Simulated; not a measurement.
CH$_{2}$OTe: single-point calculation

- system: CH$_{2}$OTe
- method: RKS r2SCAN-D4/def2-TZVPP

The geometry comes from this level: PBE0-D4/def2-TZVP.

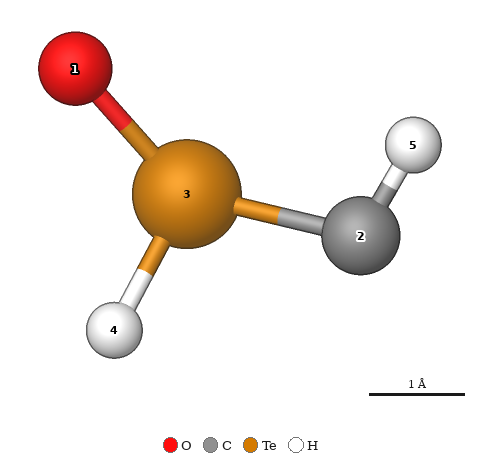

Figure 1. The structure (ball-and-stick view, seen at a tilt; atoms are numbered from 1 in the order of the input).

## Results in brief

| quantity | value |
| --- | --- |
| outcome | converged |
| total energy | −10406.5265 eV |
| mean-field energy | −10406.5060 eV |
| dispersion energy | −0.0205 eV |
| SCF solution under orbital rotations | stable |
| hardware | 2 threads of AMD EPYC, 15 GiB of memory available, shared host |
| wall time | 0.9 s (CPU time 1.6 s) |
| peak memory | 0.17 GiB |

## The input
```yaml
crystal:
  periodic: [false, false, false]
  atoms:
    - {symbol: O, position_ang: [-2.036859, 0.735502, 0.262842]}
    - {symbol: C, position_ang: [1.321466, -0.138141, -0.103161]}
    - {symbol: Te, position_ang: [-0.646773, -0.300162, -0.254048]}
    - {symbol: H, position_ang: [-0.849099, -1.769268, 0.524793]}
    - {symbol: H, position_ang: [1.583955, 0.925949, -0.262806]}
basis:
  gaussian: {orbitals: def2-TZVPP}
hamiltonian: {xc: r2scan, dispersion: d4}
```

Run as:
```bash
dft run in.yaml --threads 2 --pin off --events-out ev --progress --plain --max-ram 4352MiB
```

## What the program printed
```
Functional definition: r2SCAN
  name "r2SCAN"
  cite "Furness, Kaplan, Ning, Perdew & Sun, J. Phys. Chem. Lett. 11, 8208 (2020) doi:10.1021/acs.jpclett.0c02405"
  cite "Furness, Kaplan, Ning, Perdew & Sun, J. Phys. Chem. Lett. 11, 9248 (2020) doi:10.1021/acs.jpclett.0c03077"
  parent r2scan
  parameter k0 = 0.174
  parameter k1 = 0.065
  parameter a1 = 4.9479
  exchange = r2scan_x(k0 = k0, k1 = k1, a1 = a1)
  correlation = r2scan_c
835 factors; their error is unknown
mean field evaluation 1: about -10389.6188 eV, gradient 8.7e1 eV
mean field evaluation 2: about -10280.1490 eV, gradient 2.1e2 eV
mean field evaluation 4: about -10354.9689 eV, gradient 1.4e2 eV
mean field evaluation 8: about -10406.6287 eV, gradient 1.1e0 eV
mean field evaluation 16: about -10406.5060 eV, gradient 6.9e-4 eV
mean field -10406.50598683 eV, -382.4320412330 hartree, gradient 3.6e-5 eV, S^2 0.000000; 0 other end points of the search recorded, 0 dependent functions left out
reference -10406.50599703 eV, -382.4320416076 hartree; 20, 20 occupied and 120, 120 virtual orbitals, 835 factors
Total energy: -10406.52652044 eV, -382.4327958290 hartree
```
